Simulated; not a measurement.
## Fe3Ge: spectral function in the small cell's zone

How much of the parent's band structure survives the superstructure in Fe3Ge?

Method: DFT, r2SCAN, plane-wave PAW, default files, scalar-relativistic.

## (1) The structure

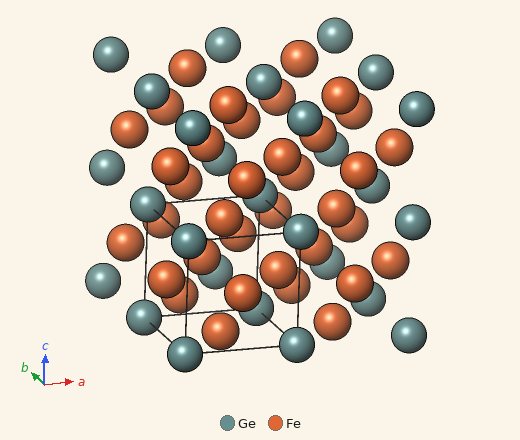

The cell as given, slightly off an axis (germanium teal, iron orange). 2×2×2 cells are drawn. Some periodic images of atoms are drawn too.

## (2) Effective bands

The supercell folds the bands of 4 small cells together. Projecting each state on the small cell's wave vectors undoes that and gives the initial-state part of what angle-resolved photoemission maps, without matrix elements.

input.yaml

```yaml
crystal:
  lattice:
    - [3.66050052, 0.0, 0.0]
    - [0.0, 3.66050052, 0.0]
    - [0.0, 0.0, 3.66050052]
  atoms:
    - { symbol: Ge, position: [0.0, 0.0, 0.0] }
    - { symbol: Fe, position: [0.5, 0.0, 0.5], spin: 3.0 }
    - { symbol: Fe, position: [0.5, 0.5, 0.0], spin: 3.0 }
    - { symbol: Fe, position: [0.0, 0.5, 0.5], spin: 3.0 }
magnetization:
  spin_polarized: true
kpoints:
  mp_grid: { grid: [10, 10, 10] }
  band_path:
    path:
      - [[0.0, 0.0, 0.0], [0.0, 0.5, 0.0], [0.5, 0.5, 0.0], [0.0, 0.0, 0.0], [0.5, 0.5, 0.5], [0.0, 0.5, 0.0]]
      - [[0.5, 0.5, 0.5], [0.5, 0.5, 0.0]]
    npoints: 8
scf:
  occupations: { method: fermi_dirac, width: 0.05 }
  n_extra_bands: 10
hamiltonian:
  xc: r2scan
  pseudopotentials: { kind: paw }
output:
  forces: true
  stress: true
  dos:
    projected: true
    de: 0.05
    e_range: [-30, 12]
    nscf_kmesh: { grid: [14, 14, 14] }
  fatbands: true
  eigenstates:
    kpoints:
      - [0.0, 0.0, 0.0]
      - [0.0, 0.08333333, 0.0]
      - [0.0, 0.16666667, 0.0]
      - [0.0, 0.25, 0.0]
      - [0.0, 0.33333333, 0.0]
      - [0.0, 0.41666667, 0.0]
      # [... 44 more points ...]
      - [0.16666667, 0.0, 0.0]
      - [0.08333333, 0.0, 0.0]
    e_range: [-9.0, 4.0]
    unfold: { supercell_matrix: [[-1, 1, 1], [1, -1, 1], [1, 1, -1]] }
```

Launch:

```console
$ dft run input.yaml --threads 4 --pin off --max-ram 10240MiB --backend cpu --events-out ev --progress --plain --runs-dir out
```

Numbers of over 12 decimals in the logs are rounded to 6 here.

What it wrote:

```text
Warning: the band count 41 (scf.n_extra_bands) hosts the net moment |M| = 9.0000 μB (N_el = 62) but caps the reachable moment at 2·n_bands − N_el = 20.0000 μB, below the 43 bands that the automatic rule leaves for it — a moment growing past the seed, or the majority channel's smearing tail, pins there with fewer empty majority states than that count leaves; raise or omit scf.n_extra_bands unless the cap is intended
scf.n_extra_bands = 10 over 31 filled bands (N_el = 62.0): the run solves 41 bands
Engine: dft, x86_64-unknown-linux-gnu
Pseudopotentials: kind: paw
Pseudopotential: Ge, paw, valence charge 14, recommended cutoff 500 eV (meta_gga), Ge.paw
Pseudopotential: Fe, paw, valence charge 16, recommended cutoff 500 eV (meta_gga), Fe.paw
Functional definition: r2SCAN
  parameter k0 = 0.174
  parameter k1 = 0.065
  parameter a1 = 4.9479
  exchange = r2scan_x(k0 = k0, k1 = k1, a1 = a1)
  correlation = r2scan_c
Crystal: 4 atoms, lattice volume = 49.048 Å³
Basis set: ecut = 500 eV, 1237 PW (Γ), exchange–correlation on 108×108×108 points (64 copies of the dense FFT grid, shifted against one another)
Bands: 41, of which v1, the nominal top of the filled ones, is band 31 counted from 1 (30 counted from 0)
Symmetry: 48 space group operations
Space group: Pm-3m (ITA 221), of the structure as read, at distance tolerance 3.7e-5 Å
Magnetic group: BNS 221.92 (UNI 1594), of the structure as read, at distance tolerance 3.7e-5 Å
k-points: 56 of 1000
Non-local potential: Ge, projectors of the file, l = 0: 2, l = 1: 2, l = 2: 3, l = 3: 1
Non-local potential: Fe, projectors of the file, l = 0: 3, l = 1: 2, l = 2: 3, l = 3: 1
PAW form: soft (Blöchl's): semilocal exchange-correlation on the pseudo side does not see the compensation charge
PAW frozen core: Ge, regenerated for the run's functional (the file was generated under x = pbe(κ = 0.804, μ = 0.219515), c = pbe(β = 0.066725))
PAW frozen core: Fe, regenerated for the run's functional (the file was generated under x = pbe(κ = 0.804, μ = 0.219515), c = pbe(β = 0.066725))
PAW one-centre angular grid: Ge, 590 points (default); XC on 160 Gauss nodes
PAW one-centre angular grid: Fe, 590 points (default); XC on 160 Gauss nodes
Initial density: superposition of atomic densities (chi_scale 0.1, normalization cell)
Starting moments: Σ|m| = 9 μB on 3 of 4 sites
Initial wavefunctions: pseudopotential atomic-orbital guess
Functional: x = r2scan, c = r2scan; τ floored in thin density (d = 2e-4 eV/Å³)
iter 1 solved again at ethr=2.54e-3 eV; its pass at ethr=3.10e-3 eV (dr2=1.57e0 eV) is discarded
SCF iter   1: F=—  HF=-17759.076487 eV  |F-HF|=—  |Δ(HF+E_count)|=         —  Δρ=6.32e-2 (↑2.29e-2 ↓6.32e-2)  dr2=2.00e0  dr2_τ=1.81e-2  dr2_m=2.94e-1  M=8.160 μB ∫|m|=8.650 μB  β_m=1.00  ethr=2.54e-3  ⟨swp⟩=2.3  Hψ=22625  notcnv=0
Mixer restart at iter 1: flushing history
preconditioner: auto → Kerker (q_TF=auto, 2.837 Å⁻¹)  [metal: Δε(μ)=0.036 eV  Ē_g=13.498 eV  σ=0.050 eV  W_gap=0.18  n_scr=18 (ndim 8)  ℏωp=32.7 eV  f_vac=0.000  D(μ)=1.63/eV (n_scr^D=18)]
spin=Collinear: Kerker preconditioning applied to the charge; magnetization (m = ρ↑ − ρ↓) channel mixes plain (no charge-response kernel on spin).
SCF iter   2: F=—  HF=-17759.095723 eV  |F-HF|=—  |Δ(HF+E_count)|=   1.92e-2  Δρ=2.23e-2 (↑1.40e-2 ↓2.23e-2)  dr2=3.40e-1  dr2_τ=6.39e-3  dr2_m=3.62e-2  M=8.031 μB ∫|m|=8.828 μB  β_m=1.00  ethr=2.54e-3  ⟨swp⟩=3.1  Hψ=8060  notcnv=0  defer=155  κ⁻¹=1.0e0(r=1)
SCF iter   3: F=—  HF=-17759.875072 eV  |F-HF|=—  |Δ(HF+E_count)|=   7.79e-1  Δρ=1.30e-2 (↑1.18e-2 ↓1.30e-2)  dr2=2.60e-1  dr2_τ=1.24e-3  dr2_m=2.85e-4  M=7.971 μB ∫|m|=8.850 μB  β_m=1.00  ethr=5.49e-4  ⟨swp⟩=2.2  Hψ=6346  notcnv=0  defer=248  κ⁻¹=2.3e-2(r=2)
SCF iter   4: F=—  HF=-17760.445844 eV  |F-HF|=—  |Δ(HF+E_count)|=         —  Δρ=1.16e-2 (↑8.71e-3 ↓1.16e-2)  dr2=2.64e-1  dr2_τ=6.69e-4  dr2_m=3.41e-3  M=7.856 μB ∫|m|=8.751 μB  β_m=1.00  ethr=4.19e-4  ⟨swp⟩=2.8  Hψ=6426  notcnv=0  defer=248
Mixer restart at iter 4: flushing history
SCF iter   5: F=—  HF=-17760.667344 eV  |F-HF|=—  |Δ(HF+E_count)|=   2.22e-1  Δρ=8.58e-3 (↑7.46e-3 ↓8.58e-3)  dr2=1.89e-1  dr2_τ=4.85e-4  dr2_m=5.57e-4  M=7.831 μB ∫|m|=8.725 μB  β_m=1.00  ethr=4.19e-4  ⟨swp⟩=2.1  Hψ=5466  notcnv=0  defer=247  κ⁻¹=1.0e0(r=1)
SCF iter   6: F=—  HF=-17760.837169 eV  |F-HF|=—  |Δ(HF+E_count)|=   1.70e-1  Δρ=3.08e-3 (↑2.63e-3 ↓3.08e-3)  dr2=1.22e-2  dr2_τ=2.11e-4  dr2_m=4.94e-4  M=7.763 μB ∫|m|=8.644 μB  β_m=1.00  ethr=3.05e-4  ⟨swp⟩=3.5  Hψ=9973  notcnv=0  defer=247  κ⁻¹=5.6e-3(r=2)
SCF iter   7: F=—  HF=-17760.828807 eV  |F-HF|=—  |Δ(HF+E_count)|=   8.36e-3  Δρ=2.61e-3 (↑2.08e-3 ↓2.61e-3)  dr2=3.18e-3  dr2_τ=1.12e-4  dr2_m=1.14e-4  M=7.777 μB ∫|m|=8.652 μB  β_m=1.00  ethr=1.97e-5  ⟨swp⟩=2.1  Hψ=7581  notcnv=0  defer=245  κ⁻¹=2.9e-3(r=3)
SCF iter   8: F=—  HF=-17760.889544 eV  |F-HF|=—  |Δ(HF+E_count)|=   6.07e-2  Δρ=1.15e-3 (↑1.13e-3 ↓1.15e-3)  dr2=1.52e-3  dr2_τ=1.30e-5  dr2_m=3.06e-6  M=7.807 μB ∫|m|=8.684 μB  β_m=1.00  ethr=5.13e-6  ⟨swp⟩=2.4  Hψ=9120  notcnv=0  defer=245  κ⁻¹=7.1e-4(r=4)
SCF iter   9: F=—  HF=-17760.889706 eV  |F-HF|=—  |Δ(HF+E_count)|=   1.62e-4  Δρ=1.14e-3 (↑1.11e-3 ↓1.14e-3)  dr2=1.50e-3  dr2_τ=1.29e-5  dr2_m=2.99e-6  M=7.807 μB ∫|m|=8.684 μB  β_m=1.00  ethr=2.46e-6  ⟨swp⟩=1.0  Hψ=4592  notcnv=0  defer=245  κ⁻¹=3.9e-7(r=5)
SCF iter  10: F=—  HF=-17760.893571 eV  |F-HF|=—  |Δ(HF+E_count)|=   3.87e-3  Δρ=2.77e-4 (↑2.74e-4 ↓2.77e-4)  dr2=9.91e-5  dr2_τ=7.35e-6  dr2_m=7.89e-6  M=7.822 μB ∫|m|=8.703 μB  β_m=1.00  ethr=2.42e-6  ⟨swp⟩=2.0  Hψ=8924  notcnv=0  defer=245  κ⁻¹=4.9e-8(r=6)
SCF iter  11: F=—  HF=-17760.893588 eV  |F-HF|=—  |Δ(HF+E_count)|=   1.74e-5  Δρ=1.38e-4 (↑1.38e-4 ↓1.37e-4)  dr2=2.90e-5  dr2_τ=2.65e-7  dr2_m=2.05e-7  M=7.821 μB ∫|m|=8.701 μB  β_m=1.00  ethr=1.60e-7  ⟨swp⟩=2.0  Hψ=8091  notcnv=0  defer=245  κ⁻¹=4.8e-8(r=7)
SCF iter  12: F=—  HF=-17760.893623 eV  |F-HF|=—  |Δ(HF+E_count)|=   3.48e-5  Δρ=1.30e-4 (↑1.30e-4 ↓1.12e-4)  dr2=2.00e-5  dr2_τ=1.93e-7  dr2_m=2.70e-7  M=7.821 μB ∫|m|=8.702 μB  β_m=1.00  ethr=4.68e-8  ⟨swp⟩=1.9  Hψ=5566  notcnv=0  defer=245  κ⁻¹=4.8e-8(r=8)
SCF iter  13: F=—  HF=-17760.893644 eV  |F-HF|=—  |Δ(HF+E_count)|=   2.07e-5  Δρ=4.35e-5 (↑3.21e-5 ↓4.35e-5)  dr2=9.15e-7  dr2_τ=3.64e-8  dr2_m=2.08e-7  M=7.821 μB ∫|m|=8.702 μB  β_m=1.00  ethr=3.23e-8  ⟨swp⟩=2.0  Hψ=8092  notcnv=0  defer=245  κ⁻¹=4.8e-8(r=8)
SCF iter  14: F=—  HF=-17760.893644 eV  |F-HF|=—  |Δ(HF+E_count)|=   1.35e-7  Δρ=1.88e-5 (↑1.88e-5 ↓1.86e-5)  dr2=1.47e-7  dr2_τ=6.67e-9  dr2_m=6.22e-9  M=7.821 μB ∫|m|=8.702 μB  β_m=1.00  ethr=1.48e-9  ⟨swp⟩=2.0  Hψ=7410  notcnv=0  defer=245  κ⁻¹=1.8e-6(r=8)
SCF iter  15: F=—  HF=-17760.893645 eV  |F-HF|=—  |Δ(HF+E_count)|=   1.44e-6  Δρ=1.38e-5 (↑1.38e-5 ↓1.12e-5)  dr2=6.34e-8  dr2_τ=1.95e-9  dr2_m=8.93e-9  M=7.821 μB ∫|m|=8.702 μB  β_m=1.00  ethr=2.38e-10  ⟨swp⟩=2.0  Hψ=8100  notcnv=0  defer=245  κ⁻¹=2.7e-6(r=8)
SCF iter  16: F=—  HF=-17760.893647 eV  |F-HF|=—  |Δ(HF+E_count)|=   2.05e-6  Δρ=4.15e-6 (↑4.11e-6 ↓4.15e-6)  dr2=1.65e-8  dr2_τ=2.19e-10  dr2_m=3.31e-10  M=7.821 μB ∫|m|=8.702 μB  β_m=1.00  ethr=1.02e-10  ⟨swp⟩=2.2  Hψ=8158  notcnv=0  defer=245  κ⁻¹=3.4e-6(r=8)
SCF iter  17: F=—  HF=-17760.893647 eV  |F-HF|=—  |Δ(HF+E_count)|=   2.13e-7  Δρ=2.56e-6 (↑2.04e-6 ↓2.56e-6)  dr2=2.40e-9  dr2_τ=7.56e-11  dr2_m=5.15e-10  M=7.821 μB ∫|m|=8.702 μB  β_m=1.00  ethr=2.66e-11  ⟨swp⟩=2.0  Hψ=7847  notcnv=0  defer=245  κ⁻¹=5.5e-7(r=8)
SCF iter  18: F=-17760.893647 eV  HF=-17760.893647 eV  |F-HF|=1.05e-8  |Δ(HF+E_count)|=   6.84e-8  Δρ=4.04e-6 (↑2.10e-6 ↓4.04e-6)  dr2=1.55e-8  dr2_τ=5.94e-11  dr2_m=7.03e-10  M=7.821 μB ∫|m|=8.702 μB  ethr=3.87e-12  ⟨swp⟩=5.8  Hψ=16204  notcnv=0
SCF 1 converged in 18 iterations: F = -17760.893647 eV  dr2 = 1.55e-8
  greatest PAW one-centre occupation: 1.005 electrons in one spin orbital (limit 2), on the Fe atom at site 3 (counted from 0), in its partial waves of l = 1
this state was not tested for a lower state beside it, because the mixer in use, unlike msr1, does not test its closes by its own steps (another_mixer; see scf.mixing.algorithm and scf.lower_state_search)
NSCF: frozen V_eff on 50 k-points
NSCF: frozen V_eff on 120 k-points
[...]
SCF converged after 18 iterations
Magnetization: 7.8212 μB (34.9106 up, 27.0894 down)
Absolute magnetization: 8.7033 μB (∫|ρ↑−ρ↓|, with the PAW one-centre terms)
Spin contamination: 0.2828 ħ² per cell (⟨S²⟩ above its minimum at these occupations)
Per-site moments (μB) at R_I (Å): [(-0.131827, 1.067700), (2.738844, 1.067700), (2.738844, 1.067700), (2.738844, 1.067700)]
Free energy (F): -17760.893647 eV
Harris-Foulkes:  -17760.893647 eV  (|F-HF|=1.05e-8)
Internal energy: -17760.881422 eV  (E = F + TS)
E sigma→0 (E₀):  -17760.887535 eV
Entropy (-TS):   -0.012225 eV (-3.056 meV/atom)
Fermi energy:    17.777944 eV
--- Per-component energies (eV) ---
  E_band       = -790.702452
  E_kinetic    = 1160.545300
  E_local      = -8283.430723  (includes V_loc(G=0)·N_el)
  E_nonlocal   = 1093.955131
  E_hartree    = 3533.415071
  E_xc         = -408.966966
  E_vxc        = -572.579387  (∫ρ·V_xc dr)
  E_paw        = -6174.895445  (= ΣΔE_a)
  E_vpaw       = -1296.153136  (= ΣTr[D̂ρ^β])
  E_aug_tail   = 0.000759  (compensation charges beyond the density's cutoff)
  E_vtau       = 40.141156  (kinetic-family band-sum trace: ∫τ·v_τ [+ j·A + Jᵃ·Aᵃ] dr)
  E_ewald      = -8679.550360
  E_core_change = -1.954191  (= ΣΔE_core)
  E_smearing   = -0.012225  (= −TS)
  E_closure    = 0.000000  (closes the sum)
  Σ components = -17760.893647   (vs F -17760.893647, Δ=0.00e0)
--- Forces (eV/Å), atoms counted from 1 ---
  atom   1  Ge    -0.00000000     0.00000000     0.00000000
  atom   2  Fe     0.00000000    -0.00000000     0.00000000
  atom   3  Fe     0.00000000    -0.00000000     0.00000000
  atom   4  Fe     0.00000000     0.00000000     0.00000000
  max |Σ_I F_I| component: 8.43e-29 eV/Å
--- Stress (GPa, compression-positive) ---
        0.674047      -0.000000       0.000000
        0.000000       0.674047       0.000000
       -0.000000       0.000000       0.674047
  P = ⅓ Tr σ = 0.6740 GPa (6.740 kbar)
--- Band table (eV; the first three rows and the last of 112) ---
  k-point 0 ↑: bands = [... 27 lower, 15.4653, 15.4653, 16.0921, 16.5032, 16.5032, 16.5032, 16.6585, 16.6585, ... 6 higher]
  k-point 1 ↑: bands = [... 27 lower, 15.3690, 15.4646, 16.0435, 16.0542, 16.1817, 16.1817, 16.6586, 17.1993, ... 6 higher]
  k-point 2 ↑: bands = [... 27 lower, 14.9915, 15.4578, 15.4847, 15.8718, 15.8718, 15.9046, 16.6589, 18.0395, ... 6 higher]
  k-point 55 ↓: bands = [... 27 lower, 17.2797, 19.2122, 19.2122, 19.2122, 19.3852, 19.3852, 19.8291, 19.8291, ... 6 higher]
```

Wall time 18 s (4 threads of Intel Xeon Platinum 8488C (Sapphire Rapids), shared host); peak memory 0.68 GiB.

Reading the cycles: dr2 is the Hartree energy of the density residual (eV), the measure of convergence; HF is the Harris–Foulkes estimate of the energy, which meets the free energy F at convergence.

This step gave:

```yaml
free_energy: -17760.8936 eV
energy_at_zero_smearing: -17760.8875 eV
smearing_term_ts: 0.01223 eV
fermi_energy: 17.78 eV
magnetization: 7.821 μB
absolute_magnetization: 8.703 μB
site_moments: -0.1318, 2.739, 2.739, 2.739 μB
symmetry_operations: 48
pressure: 0.6740 GPa
zero_of_energy: Fermi level
share_of_occupied_states_in_no_projected_shell: 0.0158 of the occupied states in the window
dos_at_the_fermi_level: 1.220 states/eV/cell
```

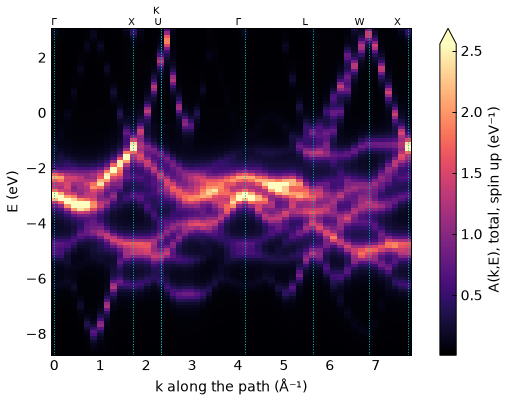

A(k,E), total, spin up over k along the path and E. Zero: Fermi level.

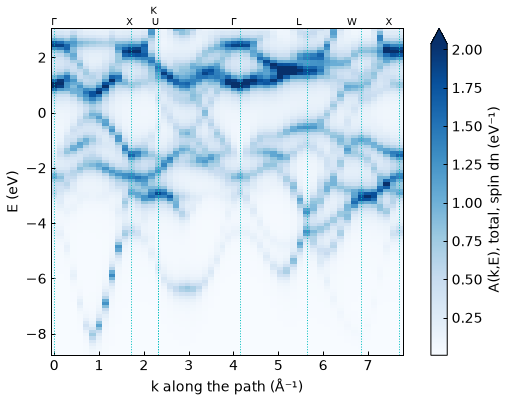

A(k,E), total, spin dn over k along the path and E. Zero: Fermi level.

Electronic bands along the path, in eV, zero at the Fermi level; # counts the bands kept:

| point | up #17 | up #18 | up #19 | up #20 | down #9 | down #10 | down #11 | down #12 |
| --- | --- | --- | --- | --- | --- | --- | --- | --- |
| Γ | -1.14 | -1.14 | -1.14 | 2.95 | -1.52 | -1.52 | 1.01 | 1.01 |
| X | -1.14 | 2.82 | 2.82 | 3.97 | -0.98 | -0.11 | 0.47 | 0.68 |
| M | -2.17 | -0.49 | -0.49 | 4.80 | -0.74 | -0.74 | 0.42 | 0.94 |
| Γ | -1.14 | -1.14 | -1.14 | 2.95 | -1.52 | -1.52 | 1.01 | 1.01 |
| R | -1.47 | -1.47 | -0.73 | -0.70 | -0.52 | -0.52 | -0.52 | 1.41 |
| X | -1.14 | 2.82 | 2.82 | 3.97 | -0.98 | -0.11 | 0.47 | 0.68 |
| jump to R | -1.47 | -1.47 | -0.73 | -0.70 | -0.52 | -0.52 | -0.52 | 1.41 |
| M | -2.17 | -0.49 | -0.49 | 4.80 | -0.74 | -0.74 | 0.42 | 0.94 |

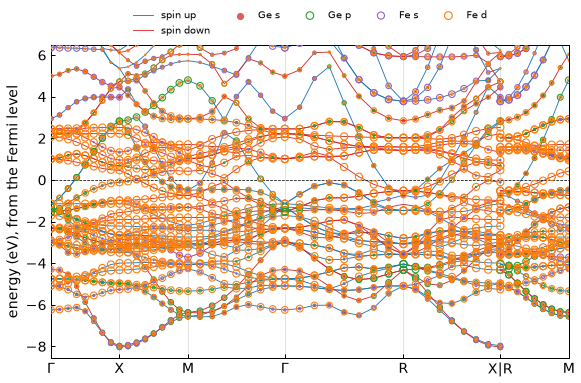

Electronic bands along the path; the two colours are the two spins; dots are coloured as in the legend, and their area grows with the weight.

Peaks of A(k,E) at the labelled points: for each region the eleven nearest the zero at most, each over 6 % of that point's highest, and the highest may be left out; weight and spread sum the levels within three half widths or 0.3 eV, so near peaks share levels. Peaks of the spectral function, the first 40 of 51 rows:

| point | weight on | E (eV) | A (1/eV) | weight near the peak | rms spread of levels (eV) |
| --- | --- | --- | --- | --- | --- |
| Γ | total | -4.76 | 0.789 | 0.721 | 0.244 |
| Γ | total | -3 | 3.589 | 2.156 | 0.038 |
| Γ | total | -2.32 | 3.161 | 2.064 | 0.191 |
| Γ | total | 1.02 | 2.692 | 1.657 | 0 |
| Γ | total | 2.46 | 1.971 | 1.277 | 0.125 |
| X | total | -6.24 | 0.57 | 0.31 | 0 |
| X | total | -4.76 | 1.783 | 1.76 | 0.267 |
| X | total | -2.92 | 1.69 | 1.223 | 0.258 |
| X | total | -2.3 | 2.106 | 1.979 | 0.395 |
| X | total | -1.28 | 3.465 | 3.288 | 0.188 |
| X | total | 1.02 | 0.837 | 0.448 | 0 |
| X | total | 2.22 | 2.185 | 1.604 | 0.119 |
| X | total | 2.92 | 0.716 | 0.574 | 0.245 |
| U | total | -6.08 | 0.509 | 0.418 | 0.218 |
| U | total | -5.18 | 1.454 | 1.115 | 0.214 |
| U | total | -4.5 | 1.126 | 1.065 | 0.374 |
| U | total | -3.94 | 0.672 | 0.823 | 0.263 |
| U | total | -2.9 | 2.584 | 2.011 | 0.247 |
| U | total | -2.2 | 2.279 | 2.113 | 0.308 |
| U | total | -1.58 | 1.545 | 1.552 | 0.263 |
| U | total | -0.52 | 0.352 | 0.147 | 0.138 |
| U | total | 0.54 | 0.398 | 0.263 | 0.307 |
| U | total | 1.8 | 2.205 | 2.051 | 0.204 |
| K | total | -6.08 | 0.509 | 0.418 | 0.218 |
| K | total | -5.18 | 1.454 | 1.115 | 0.214 |
| K | total | -4.5 | 1.126 | 1.065 | 0.374 |
| K | total | -3.94 | 0.672 | 0.823 | 0.263 |
| K | total | -2.9 | 2.584 | 2.011 | 0.247 |
| K | total | -2.2 | 2.279 | 2.113 | 0.308 |
| K | total | -1.58 | 1.545 | 1.552 | 0.263 |
| K | total | -0.52 | 0.352 | 0.147 | 0.138 |
| K | total | 0.54 | 0.398 | 0.263 | 0.307 |
| K | total | 1.8 | 2.205 | 2.051 | 0.204 |
| L | total | -5.08 | 1.382 | 0.75 | 0 |
| L | total | -4.04 | 2.111 | 3 | 0.316 |
| L | total | -3.58 | 2.912 | 3 | 0.34 |
| L | total | -3.08 | 1.929 | 2.75 | 0.318 |
| L | total | -1.46 | 1.512 | 1 | 0.131 |
| L | total | -0.58 | 1.806 | 1.5 | 0.23 |
| L | total | 1.48 | 1.89 | 2 | 0.273 |

The DOS has structure finer than the step of the table below, so its rows give means over 2.5 eV, whole bins alone (the curve runs from -26.9 to 6.42 eV). Peaks (eV: height): total -25.38: 99.3; Fe 3d -3.58: 6.11, -2.88: 8.26, -1.88: 5.61, 1.43: 5.33; Ge 4p -5.88: 0.730, -4.97: 1.18, -4.17: 0.624, -3.17: 0.804; Fe 4s -6.58: 0.449, -2.88: 0.596, 5.03: 0.442, 6.03: 0.667; Ge 4s -9.88: 0.811, -2.38: 0.160, 5.42: 0.118.

* holds the states left over by the projection beside any projected weight of its own. The DOS by E, zero at the Fermi level; means over each step; values in states/eV/cell:

| E (eV) | total | Fe 3d | Ge 4p | Fe 4s | Ge 4s | Fe 4p* | Ge 3d |
| --- | --- | --- | --- | --- | --- | --- | --- |
| -25.0 | 4.00 | 0.00187 | 1.3e-4 | 0.00147 | 1.8e-5 | 1.6e-4 | 4.00 |
| -22.5 | 0 | 0 | 0 | 0 | 0 | 0 | 0 |
| -20.0 | 0 | 0 | 0 | 0 | 0 | 0 | 0 |
| -17.5 | 0 | 0 | 0 | 0 | 0 | 0 | 0 |
| -15.0 | 0 | 0 | 0 | 0 | 0 | 0 | 0 |
| -12.5 | 0.225 | 0.00708 | 0.00857 | 0.104 | 0.104 | 0.00159 | 0 |
| -10.0 | 0.575 | 0.0673 | 0.0270 | 0.102 | 0.371 | 0.00770 | 0 |
| -7.5 | 0.557 | 0.125 | 0.235 | 0.167 | 0.0223 | 0.00730 | 1.2e-4 |
| -5.0 | 2.90 | 2.05 | 0.564 | 0.211 | 0.0385 | 0.0384 | 8.3e-4 |
| -2.5 | 5.62 | 4.86 | 0.317 | 0.238 | 0.0494 | 0.149 | 0.00128 |
| 0.0 | 2.72 | 2.20 | 0.289 | 0.0784 | 0.0349 | 0.118 | 5.1e-4 |
| 2.5 | 2.85 | 2.23 | 0.323 | 0.119 | 0.0626 | 0.112 | 4.3e-4 |
| 5.0 | 1.15 | 0.190 | 0.171 | 0.402 | 0.0839 | 0.301 | 2.0e-4 |

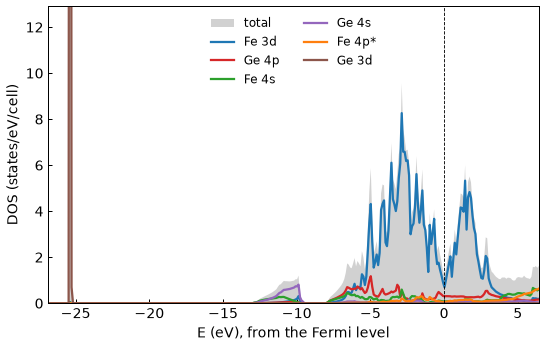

DOS against E. The peaks of deep states run off the scale.

(Part 1 of 2 ends here.)

[Logs are printed without paths, hosts, clocks, repeated set-up lines and the standing remarks that a program may print on its own settings, such as how far it seeks lower states.]

[Hosts, paths, dates, database ids (printed as entryN), source tags and the programs' standing remarks are cut or masked in the printed files.]

[Maps of the electrostatic potential energy from the program leave out the sawtooth potential of an applied field or a dipole correction, so their vacuum need not be flat; work functions include it.]
